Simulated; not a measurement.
# H₂S (triplet): one geometry, many settings at distance H1–H2 along a hydrogen transfer = 0.693 Å

What do other methods and options give for H₂S (triplet) at this geometry, and how long do they take?

The runs use an electronic-structure code, Gaussian basis; the settings change from run to run.

7 further runs of the same task are left out: 6 that didn't finish, 1 set aside as unsound or not needed.

## Step 1: The geometry

The geometry derives from fragments relaxed apart (PBE0/def2-TZVP) and kept rigid, so it is no stationary point. A hydrogen atom is moved between rigid fragments.

3 atoms, charge 0, spin multiplicity 3.

Atoms are counted from 1 here; the program's logs count them from 0.

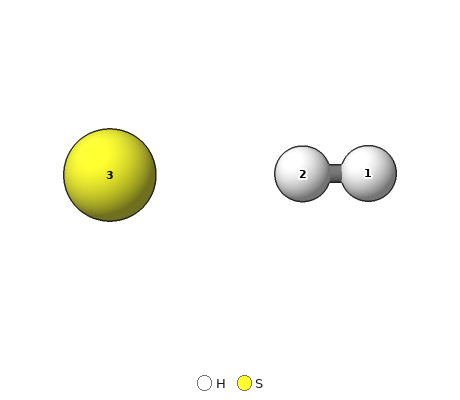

The geometry (hydrogen white, sulfur yellow); atoms are numbered from 1 in the order of the file.

## Step 2: MRCISD+Q(8,5)/STO-3G

in.yaml reads:

```yaml
crystal:
  periodic: [false, false, false]
  atoms:
    - {symbol: H, position_ang: [0.000000, 0.000000, -1.138667]}
    - {symbol: H, position_ang: [0.000000, 0.000000, -0.445667]}
    - {symbol: S, position_ang: [0.000000, 0.000000, 1.584333]}
basis:
  gaussian: {orbitals: STO-3G}
magnetization: {spin_polarized: false, initial_magnetization: 2}
correlation: {method: fic_mrcisd_q, electrons: all, active_space: {window: {electrons: 8, orbitals: 5}}}
```

Run with:

```
dft run in.yaml --threads 1 --pin off --events-out ev --progress --plain --max-ram 2393MiB
```

The log of the run:

```text
Functional definition: HF
  name "HF"
  cite "Fock, Z. Phys. 61, 126 (1930) doi:10.1007/BF01340294"
  parent pbe
  exchange = exact_x
  correlation = 0
113 factors; integrals over basis functions are off by at most 2.2e-5 eV
mean field evaluation 1: about -10727.4978 eV, gradient 3.8e0 eV
mean field evaluation 2: about -10727.5086 eV, gradient 3.8e0 eV
mean field evaluation 4: about -10727.7233 eV, gradient 6.2e-2 eV
mean field evaluation 8: about -10727.7231 eV, gradient 1.3e-5 eV
mean field evaluation 16: about -10727.6858 eV, gradient 6.7e-3 eV
mean field evaluation 32: about -10727.7227 eV, gradient 8.1e-2 eV
mean field -10727.72309799 eV, -394.2365523392 hartree, gradient 1.4e-6 eV, S^2 2.000000; 9 other end points of the search recorded, 0 dependent functions left out
reference -10727.72309799 eV, -394.2365523392 hartree; 10, 8 occupied and 1, 3 virtual orbitals, 113 factors
state -10727.72309799 eV, -394.2365523392 hartree
contracted CI cycle   1: correlation 0.00000000 eV, 0.0000000000 hartree, residual 5.09e0 eV
contracted CI cycle   2: correlation -0.50389147 eV, -0.0185176700 hartree, residual 1.07e0 eV
contracted CI cycle   3: correlation -0.51472624 eV, -0.0189158404 hartree, residual 1.35e-1 eV
contracted CI cycle   4: correlation -0.51481794 eV, -0.0189192103 hartree, residual 1.74e-2 eV
contracted CI cycle   5: correlation -0.51481991 eV, -0.0189192828 hartree, residual 3.61e-3 eV
contracted CI cycle   6: correlation -0.51481999 eV, -0.0189192856 hartree, residual 4.59e-4 eV
state -10727.72309799 eV, -394.2365523392 hartree; corrected -10728.24352822 eV, -394.2556777973 hartree
Total energy: -10728.24352822 eV, -394.2556777973 hartree
```

It took 0.45 s on 1 thread of Arm Neoverse V1, shared host.

From the report: 12 determinants; active occupations 2.00, 2.00, 2.00, 1.00, 1.00.

## Step 3: CASCI(4,4)/6-31G

in.yaml reads:

```yaml
crystal:
  periodic: [false, false, false]
  atoms:
    - {symbol: H, position_ang: [0.000000, 0.000000, -1.138667]}
    - {symbol: H, position_ang: [0.000000, 0.000000, -0.445667]}
    - {symbol: S, position_ang: [0.000000, 0.000000, 1.584333]}
basis:
  gaussian: {orbitals: 6-31G}
magnetization: {spin_polarized: false, initial_magnetization: 2}
correlation: {active_space: {window: {electrons: 4, orbitals: 4}, fixed_orbitals: true}}
accuracy: high
```

Launched as before.

The log of the run:

```text
Functional definition: HF
  name "HF"
  cite "Fock, Z. Phys. 61, 126 (1930) doi:10.1007/BF01340294"
  parent pbe
  exchange = exact_x
  correlation = 0
327 factors; integrals over basis functions are off by at most 4.7e-9 eV
mean field evaluation 1: about -10845.3826 eV, gradient 6.9e0 eV
mean field evaluation 2: about -10845.3829 eV, gradient 6.8e0 eV
mean field evaluation 4: about -10845.9205 eV, gradient 2.7e-1 eV
mean field evaluation 8: about -10845.9211 eV, gradient 1.8e-8 eV
mean field evaluation 16: about -10845.9211 eV, gradient 2.6e-4 eV
mean field evaluation 32: about -10845.6568 eV, gradient 2.7e-1 eV
mean field -10845.92107971 eV, -398.5802480501 hartree, gradient 8.4e-8 eV, S^2 2.000000; 9 other end points of the search recorded, 0 dependent functions left out
reference -10845.92107971 eV, -398.5802480501 hartree; 10, 8 occupied and 7, 9 virtual orbitals, 327 factors
state -10845.92190111 eV, -398.5802782359 hartree
Total energy: -10845.92190111 eV, -398.5802782359 hartree
```

Wall time 0.21 s (1 thread of Arm Neoverse V1, shared host).

From the report: 8 determinants; active occupations 2.00, 1.00, 1.00, 0.00.

## Step 4: HF/6-31G

in.yaml reads:

```yaml
crystal:
  periodic: [false, false, false]
  atoms:
    - {symbol: H, position_ang: [0.000000, 0.000000, -1.138667]}
    - {symbol: H, position_ang: [0.000000, 0.000000, -0.445667]}
    - {symbol: S, position_ang: [0.000000, 0.000000, 1.584333]}
basis:
  gaussian: {orbitals: 6-31G, point_charges: [{charge: -1.00, position_ang: [2.965, -0.341, -0.742]}]}
magnetization: {spin_polarized: false, initial_magnetization: 2}
hamiltonian: {xc: hf}
output: {forces: true, orbitals: {seedname: orbitals}}
```

Launched as before.

The log of the run:

```text
Functional definition: HF
  name "HF"
  cite "Fock, Z. Phys. 61, 126 (1930) doi:10.1007/BF01340294"
  parent pbe
  exchange = exact_x
  correlation = 0
204 factors; integrals over basis functions are off by at most 1.1e-3 eV
mean field evaluation 1: about -10845.4879 eV, gradient 6.9e0 eV
mean field evaluation 2: about -10845.4873 eV, gradient 6.9e0 eV
mean field evaluation 4: about -10846.0548 eV, gradient 2.8e-1 eV
mean field evaluation 8: about -10846.0557 eV, gradient 1.4e-3 eV
mean field evaluation 16: about -10845.8712 eV, gradient 3.7e0 eV
mean field evaluation 32: about -10846.0012 eV, gradient 1.3e-1 eV
mean field evaluation 64: about -10845.9376 eV, gradient 2.2e-1 eV
mean field -10846.05572051 eV, -398.5851960081 hartree, gradient 6.3e-6 eV, S^2 2.000000; 2 other end points of the search recorded, 0 dependent functions left out
the calculation of the forces begins
reference -10846.05572051 eV, -398.5851960081 hartree; 10, 8 occupied and 7, 9 virtual orbitals, 204 factors
Total energy: -10846.05572051 eV, -398.5851960081 hartree
Atom 0 at     0.000000     0.000000    -1.138667 Å, force     0.099516    -0.011445    -1.857340 eV/Å
Atom 1 at     0.000000     0.000000    -0.445667 Å, force    -0.117534     0.013517     0.646970 eV/Å
Atom 2 at     0.000000     0.000000     1.584333 Å, force     0.107761    -0.012393     1.150881 eV/Å
Dipole moment:     0.062293    -0.007164    -0.121121 e Å
```

Wall time 0.15 s (1 thread of Arm Neoverse V1, shared host).

## Step 5: FCI/6-31G

in.yaml reads:

```yaml
crystal:
  periodic: [false, false, false]
  atoms:
    - {symbol: H, position_ang: [0.000000, 0.000000, -1.138667]}
    - {symbol: H, position_ang: [0.000000, 0.000000, -0.445667]}
    - {symbol: S, position_ang: [0.000000, 0.000000, 1.584333]}
basis:
  gaussian: {orbitals: 6-31G}
magnetization: {spin_polarized: false, initial_magnetization: 2}
correlation: {method: fci, electrons: valence}
output: {forces: true}
```

Same command.

The log of the run:

```text
Functional definition: HF
  name "HF"
  cite "Fock, Z. Phys. 61, 126 (1930) doi:10.1007/BF01340294"
  parent pbe
  exchange = exact_x
  correlation = 0
322 factors; integrals over basis functions are off by at most 6.7e-8 eV
mean field evaluation 1: about -10845.3836 eV, gradient 6.9e0 eV
mean field evaluation 2: about -10845.3829 eV, gradient 6.8e0 eV
mean field evaluation 4: about -10845.9203 eV, gradient 2.7e-1 eV
mean field evaluation 8: about -10845.9211 eV, gradient 2.1e-4 eV
mean field evaluation 16: about -10845.9211 eV, gradient 2.4e-6 eV
mean field evaluation 32: about -10845.9211 eV, gradient 3.4e-2 eV
mean field -10845.92107971 eV, -398.5802480498 hartree, gradient 2.5e-6 eV, S^2 2.000000; 9 other end points of the search recorded, 0 dependent functions left out
mean field evaluation 64: about -10845.9474 eV, gradient 2.2e-4 eV
determinant -10845.92107971 eV, -398.5802480498 hartree, with singles and doubles -10847.26957983 eV, -398.6298045152 hartree
determinant -10845.63235925 eV, -398.5696377689 hartree, with singles and doubles -10846.92753992 eV, -398.6172347804 hartree
determinant -10845.92107971 eV, -398.5802480498 hartree, with singles and doubles -10847.26958751 eV, -398.6298047975 hartree
determinant -10845.63235925 eV, -398.5696377689 hartree, with singles and doubles -10846.92748052 eV, -398.6172325977 hartree
5 core orbitals not correlated: weight in the atoms' cores, before any rotation towards them, 1.000 or more for the frozen orbitals, at most 0.000 for the correlated occupied ones
reference -10845.92107971 eV, -398.5802480498 hartree; 5, 3 occupied and 7, 9 virtual orbitals, 322 factors
state -10847.27919668 eV, -398.6301579281 hartree
the calculation of the forces begins
Total energy: -10847.27919668 eV, -398.6301579281 hartree
Atom 0 at     0.000000     0.000000    -1.138667 Å, force    -0.000000    -0.000000    -2.574384 eV/Å
Atom 1 at     0.000000     0.000000    -0.445667 Å, force     0.000000     0.000000     1.439977 eV/Å
Atom 2 at     0.000000     0.000000     1.584333 Å, force     0.000000     0.000000     1.134406 eV/Å
Dipole moment:    -0.000000    -0.000000    -0.063870 e Å
```

Run time: 1.1 s. Hardware: 1 thread of Arm Neoverse V1, shared host.

From the report: 61,184 determinants, symmetry B2.

## Step 6: All runs side by side

Where basis and cores are those of an earlier FCI/6-31G run (-10847.2792 eV), and the state is the same kind, the miss against it is given.

| level | correlated | functions | energy (eV) | from FCI (meV) | time |
| --- | --- | --- | --- | --- | --- |
| MRCISD+Q(8,5)/STO-3G | all | 11 | -10728.2435 |  | 0.45 s |
| CASCI(4,4)/6-31G |  | 17 | -10845.9219 | 1357.3 | 0.21 s |
| HF/6-31G (beside a point charge) |  | 17 | -10846.0557 |  | 0.15 s |
| FCI/6-31G | valence | 17 | -10847.2792 | 0.0 | 1.1 s |

## Step 7: Results

| quantity | value |
| --- | --- |
| runs | 4 |
| quickest | HF/6-31G (beside a point charge), 0.15 s |
| slowest | FCI/6-31G, 1.1 s |

**Reading.** Total energies in different bases, with other cores or another treatment of relativity can't be set against each other. FCI/6-31G took 7 times as long as HF/6-31G (beside a point charge); the jobs differ in more than the method. Hartree-Fock, CASSCF and CASCI lack dynamic correlation by design.
